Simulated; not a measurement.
# CdBr₂: how the Seebeck coefficient falls with doping

CdBr₂ in the trigonal space group R3̄m, a = 3.913 Å and c = 18.347 Å. Bands from the unnamed code (r²SCAN, 15 × 15 × 15 k-points) were interpolated to a fine mesh. Transport follows from them with one relaxation time τ for all states and with bands that stay as they are when carriers are added. The cell was relaxed with LDA.

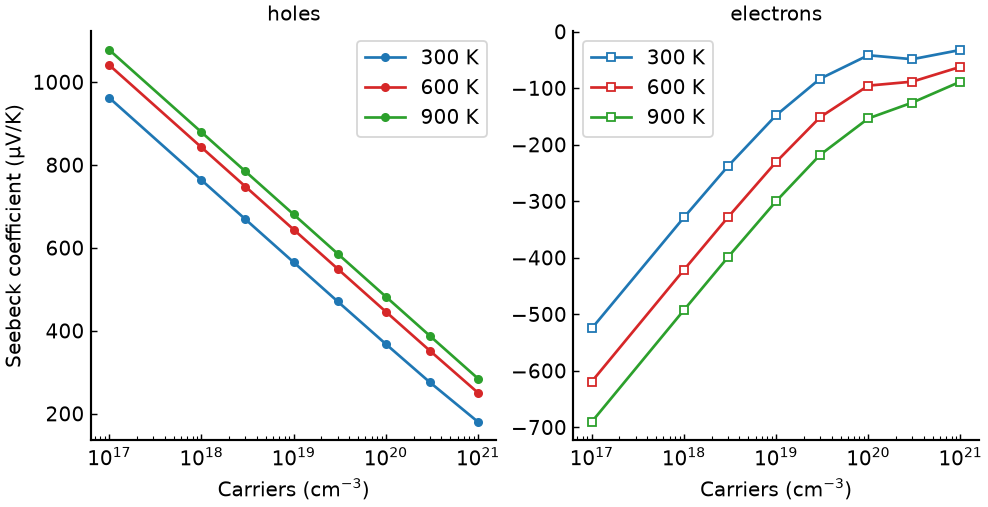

At 300 K and 10²⁰ carriers per cm³, S is 368 µV/K for holes and −42 µV/K for electrons. The density-of-states masses at 300 K, all valleys counted, are 8.0 m_e for holes and 0.28 m_e for electrons; the heavier side has the larger |S|. Between 10¹⁸ and 10¹⁹ cm⁻³ |S| of holes falls by 198 µV/K, close to (k_B/e) ln 10 = 198 µV/K, the step per tenfold doping when carriers are few enough for Boltzmann statistics. Heating from 300 to 900 K raises |S| at every doping shown. The bands have no spin–orbit coupling, which in a crystal with Cd shifts and splits the band edges somewhat.

Values given without a source come from calculations.

Measured cost of this study's runs, whether or not they are used above (unnamed code, r2SCAN, CdBr2, 3 atoms, k-mesh 9×9×9, cutoff 500 eV), all on 2 threads of Intel Xeon Platinum 8488C (Sapphire Rapids), shared host:

| run | dense mesh | runs | wall time |
| --- | --- | --- | --- |
| SCF | – | 1 | 6.3 s |
| SCF, dense-mesh levels and bands, from a saved state | 15×15×15 | 1 | 21 s |
| SCF and states at listed k-points, from a saved state | – | 3 | 7.1 to 15 s each |
